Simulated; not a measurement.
# C24H20S2: single points with varied inputs, part 2 of 2

Gaussian basis; the settings change from run to run. Earlier steps stand in the parts before.

## 5. HF/def2-mTZVP

This run has charge -1, multiplicity 2, atoms shaken by 0.03 Å, density fitting with def2-universal-jkfit.

Contents of in.yaml:

```yaml
crystal:
  periodic: [false, false, false]
  atoms:
    - {symbol: S, position_ang: [-11.101135, -1.139843, 1.265745]}
    - {symbol: C, position_ang: [-9.349897, -0.896787, 1.446201]}
    - {symbol: C, position_ang: [-8.551450, -0.955772, 0.379004]}
    - {symbol: C, position_ang: [-7.087566, -0.820551, 0.431162]}
    - {symbol: C, position_ang: [-6.313679, -0.697469, 1.611078]}
    - {symbol: C, position_ang: [-4.929705, -0.486884, 1.563836]}
    - {symbol: C, position_ang: [-4.187829, -0.519058, 0.405155]}
    - {symbol: C, position_ang: [-2.737603, -0.302353, 0.373883]}
    - {symbol: C, position_ang: [-1.923134, -0.222276, -0.714272]}
    - {symbol: C, position_ang: [-0.431754, -0.043271, -0.662950]}
    - {symbol: C, position_ang: [0.210190, 0.065779, -1.961808]}
    - {symbol: C, position_ang: [1.662029, 0.278411, -2.012795]}
    - {symbol: C, position_ang: [2.374298, 0.253045, -0.784224]}
    - {symbol: C, position_ang: [3.780909, 0.466035, -0.855688]}
    - {symbol: C, position_ang: [4.658819, 0.500445, 0.119571]}
    - {symbol: C, position_ang: [6.162066, 0.606224, 0.041307]}
    - {symbol: C, position_ang: [6.819487, 0.814268, -1.202750]}
    - {symbol: C, position_ang: [8.232194, 0.978054, -1.237187]}
    - {symbol: C, position_ang: [9.005885, 1.007007, -0.084727]}
    - {symbol: S, position_ang: [10.760510, 1.124899, -0.103600]}
    - {symbol: C, position_ang: [8.348538, 0.777762, 1.181514]}
    - {symbol: C, position_ang: [6.882945, 0.588565, 1.149119]}
    - {symbol: C, position_ang: [1.697698, 0.180052, 0.439540]}
    - {symbol: C, position_ang: [0.300623, -0.067564, 0.507447]}
    - {symbol: C, position_ang: [-4.954732, -0.685915, -0.842004]}
    - {symbol: C, position_ang: [-6.333069, -0.935304, -0.777037]}
    - {symbol: H, position_ang: [-11.414774, -0.749219, 2.582058]}
    - {symbol: H, position_ang: [-9.003186, -0.682204, 2.451304]}
    - {symbol: H, position_ang: [-8.957131, -1.211046, -0.545882]}
    - {symbol: H, position_ang: [-6.827414, -0.595185, 2.619930]}
    - {symbol: H, position_ang: [-4.416394, -0.359052, 2.517625]}
    - {symbol: H, position_ang: [-2.360605, -0.253488, 1.354910]}
    - {symbol: H, position_ang: [-2.410166, -0.297889, -1.722731]}
    - {symbol: H, position_ang: [-0.422583, 0.049634, -2.864292]}
    - {symbol: H, position_ang: [2.071873, 0.401063, -2.905834]}
    - {symbol: H, position_ang: [4.208866, 0.607016, -1.975893]}
    - {symbol: H, position_ang: [4.361181, 0.363841, 1.128217]}
    - {symbol: H, position_ang: [6.278083, 0.916582, -2.160029]}
    - {symbol: H, position_ang: [8.712151, 1.163272, -2.307830]}
    - {symbol: H, position_ang: [10.901587, 1.410827, -1.453152]}
    - {symbol: H, position_ang: [8.888685, 0.754501, 2.054054]}
    - {symbol: H, position_ang: [6.486123, 0.459500, 2.133180]}
    - {symbol: H, position_ang: [2.258454, 0.159890, 1.363419]}
    - {symbol: H, position_ang: [-0.181894, -0.138267, 1.508741]}
    - {symbol: H, position_ang: [-4.414907, -0.765126, -1.808486]}
    - {symbol: H, position_ang: [-6.921432, -1.008617, -1.701551]}
basis:
  gaussian: {orbitals: def2-mTZVP, fitting: {mean_field: def2-universal-jkfit}}
total_charge: -1
magnetization: {spin_polarized: true, initial_magnetization: 1}
hamiltonian: {xc: {name: HF}}
scf: {omitted_lower_state_checks: [starts]}
output: {forces: true}
```

Run with:

```console
dft run in.yaml --threads 2 --pin off --events-out ev --progress --plain --max-ram 22528MiB --backend cuda --devices 0, --max-vram 18GiB
```

Output:

```text
Functional definition: HF
  name "HF"
  cite "Fock, Z. Phys. 61, 126 (1930) doi:10.1007/BF01340294"
  parent pbe
  exchange = exact_x
  correlation = 0
these checks for a lower state are left out or cut short: starts
2416 factors; integrals over basis functions are off by at most 6.4e-1 eV
mean field evaluation 1: about -46669.2058 eV, gradient 4.7e1 eV
mean field evaluation 2: about -46682.5813 eV, gradient 1.7e1 eV
mean field evaluation 4: about -46684.5757 eV, gradient 2.4e0 eV
mean field evaluation 8: about -46684.7657 eV, gradient 1.1e0 eV
mean field evaluation 16: about -46685.6105 eV, gradient 4.7e-3 eV
mean field -46685.61049340 eV, -1715.6645409892 hartree, gradient 2.4e-5 eV, S^2 2.997148; 0 other end points of the search recorded, 0 dependent functions left out
the calculation of the forces begins
reference -46685.61049340 eV, -1715.6645409892 hartree; 99, 98 occupied and 461, 462 virtual orbitals, 2416 factors
Total energy: -46685.61049340 eV, -1715.6645409892 hartree
Atom 0 at   -11.101135    -1.139843     1.265745 Å, force    -0.601064     0.486117     2.017575 eV/Å
Atom 1 at    -9.349897    -0.896787     1.446201 Å, force    -0.454975     0.278669     0.749543 eV/Å
Atom 2 at    -8.551450    -0.955772     0.379004 Å, force     2.547289     0.045905     1.228290 eV/Å
Atom 3 at    -7.087566    -0.820551     0.431162 Å, force    -0.119995    -0.794751    -0.437821 eV/Å
Atom 4 at    -6.313679    -0.697469     1.611078 Å, force    -0.120014     1.119081     1.574605 eV/Å
Atom 5 at    -4.929705    -0.486884     1.563836 Å, force    -1.615821    -0.570816     1.915265 eV/Å
Atom 6 at    -4.187829    -0.519058     0.405155 Å, force     2.302493     0.576266    -3.218547 eV/Å
Atom 7 at    -2.737603    -0.302353     0.373883 Å, force    -3.433900    -0.665472     0.395675 eV/Å
Atom 8 at    -1.923134    -0.222276    -0.714272 Å, force     2.097293     0.212830    -1.113320 eV/Å
Atom 9 at    -0.431754    -0.043271    -0.662950 Å, force    -4.162253    -0.902844    -2.904916 eV/Å
Atom 10 at     0.210190     0.065779    -1.961808 Å, force     2.653877     0.680090     0.992409 eV/Å
Atom 11 at     1.662029     0.278411    -2.012795 Å, force    -5.823721    -1.425394     4.041718 eV/Å
Atom 12 at     2.374298     0.253045    -0.784224 Å, force     0.193131     0.947674    -1.078263 eV/Å
Atom 13 at     3.780909     0.466035    -0.855688 Å, force     0.571445     0.336627    -4.999634 eV/Å
Atom 14 at     4.658819     0.500445     0.119571 Å, force     3.697934    -0.168219     1.960125 eV/Å
Atom 15 at     6.162066     0.606224     0.041307 Å, force    -3.794237     0.426938    -3.783057 eV/Å
Atom 16 at     6.819487     0.814268    -1.202750 Å, force     1.283379     0.370421    -0.613181 eV/Å
Atom 17 at     8.232194     0.978054    -1.237187 Å, force    -0.486763     0.613132    -3.246266 eV/Å
Atom 18 at     9.005885     1.007007    -0.084727 Å, force    -1.162164    -0.823759     1.815020 eV/Å
Atom 19 at    10.760510     1.124899    -0.103600 Å, force     0.728792     0.431768    -1.338292 eV/Å
Atom 20 at     8.348538     0.777762     1.181514 Å, force    -2.778588     0.131787    -4.247725 eV/Å
Atom 21 at     6.882945     0.588565     1.149119 Å, force     5.319708     0.296997     3.858894 eV/Å
Atom 22 at     1.697698     0.180052     0.439540 Å, force    -1.600041    -1.192693     0.855260 eV/Å
Atom 23 at     0.300623    -0.067564     0.507447 Å, force     1.975794     1.009609     1.465470 eV/Å
Atom 24 at    -4.954732    -0.685915    -0.842004 Å, force    -0.296557    -0.927807     0.534702 eV/Å
Atom 25 at    -6.333069    -0.935304    -0.777037 Å, force     0.192360     1.239073    -0.722009 eV/Å
Atom 26 at   -11.414774    -0.749219     2.582058 Å, force     0.154697    -0.512050    -1.724427 eV/Å
Atom 27 at    -9.003186    -0.682204     2.451304 Å, force    -0.152765    -0.136861    -0.577963 eV/Å
Atom 28 at    -8.957131    -1.211046    -0.545882 Å, force    -0.566931    -0.107952    -1.333979 eV/Å
Atom 29 at    -6.827414    -0.595185     2.619930 Å, force     0.920680    -0.328592    -1.694207 eV/Å
Atom 30 at    -4.416394    -0.359052     2.517625 Å, force    -0.189230    -0.006571    -0.444144 eV/Å
Atom 31 at    -2.360605    -0.253488     1.354910 Å, force     0.789580     0.213875     0.793414 eV/Å
Atom 32 at    -2.410166    -0.297889    -1.722731 Å, force     1.063829     0.225109     1.289407 eV/Å
Atom 33 at    -0.422583     0.049634    -2.864292 Å, force     0.789660     0.057805     0.795297 eV/Å
Atom 34 at     2.071873     0.401063    -2.905834 Å, force     2.139487     0.464857    -3.396194 eV/Å
Atom 35 at     4.208866     0.607016    -1.975893 Å, force    -1.282508    -0.441562     3.080380 eV/Å
Atom 36 at     4.361181     0.363841     1.128217 Å, force    -0.495863    -0.038839     0.470886 eV/Å
Atom 37 at     6.278083     0.916582    -2.160029 Å, force     0.471620    -0.282701     1.170631 eV/Å
Atom 38 at     8.712151     1.163272    -2.307830 Å, force    -1.084555    -0.523197     2.893981 eV/Å
Atom 39 at    10.901587     1.410827    -1.453152 Å, force    -0.075318    -0.257340     1.331874 eV/Å
Atom 40 at     8.888685     0.754501     2.054054 Å, force     0.848998    -0.052916     1.780388 eV/Å
Atom 41 at     6.486123     0.459500     2.133180 Å, force    -0.666569    -0.104000    -0.027552 eV/Å
Atom 42 at     2.258454     0.159890     1.363419 Å, force    -0.123706     0.144840    -0.278683 eV/Å
Atom 43 at    -0.181894    -0.138267     1.508741 Å, force     0.563117    -0.017822    -1.389539 eV/Å
Atom 44 at    -4.414907    -0.765126    -1.808486 Å, force    -0.819593     0.168030     1.110840 eV/Å
Atom 45 at    -6.921432    -1.008617    -1.701551 Å, force     0.601967    -0.195341     0.448068 eV/Å
Dipole moment:     2.837441     0.424809    -0.014955 e Å
Checks for a lower state left out: starts
```

It took 7.5 s on 1 × H100 (card shared with other runs) with 2 threads of AMD EPYC 7R13, shared host; peak host memory 1.4 GiB.

Largest force 7.231 eV/Å, ⟨S²⟩ 2.997. The spin excess of 2.25 shows a contaminated determinant.

## 6. The runs in one table

| level | charge | multiplicity | geometry | functions | energy (eV) | time |
| --- | --- | --- | --- | --- | --- | --- |
| B2PLYP/def2-mTZVP | 0 | 1 | relaxed, point charge | 560 | -46855.507 | 7.5 s |
| B97/pcseg-2 | 0 | 1 | relaxed | 1068 | -46882.007 | 16 s |
| wPBEh/def2-SVPD | 1 | 2 | relaxed | 694 | -46819.857 | 23 s |
| HF/def2-mTZVP | -1 | 2 | shaken | 560 | -46685.610 | 7.5 s |

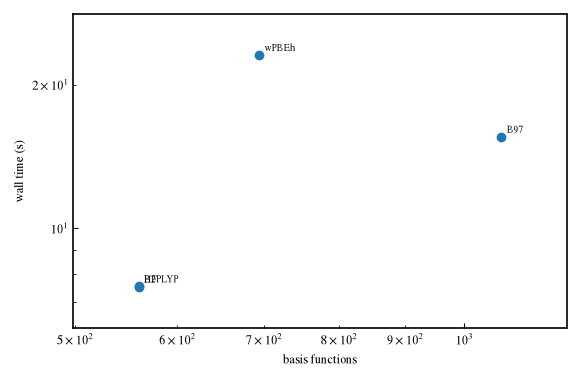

Wall time against the number of basis functions (shared host).

## 7. Outcome

The summary covers parts 1 to 2.

| quantity | value |
| --- | --- |
| runs | 4 |
| quickest | HF/def2-mTZVP, 7.5 s |
| slowest | wPBEh/def2-SVPD, 23 s |

The runs differ in state or geometry as well as level, so their energies can't be set against each other. wPBEh/def2-SVPD took 3 times as long as HF/def2-mTZVP. The jobs differ in tasks and options as well as level. At the PBE-D4/def2-SVP geometry and in the same state, runs without warnings or point charges leave forces up to 0.75 eV/Å (B97/pcseg-2).
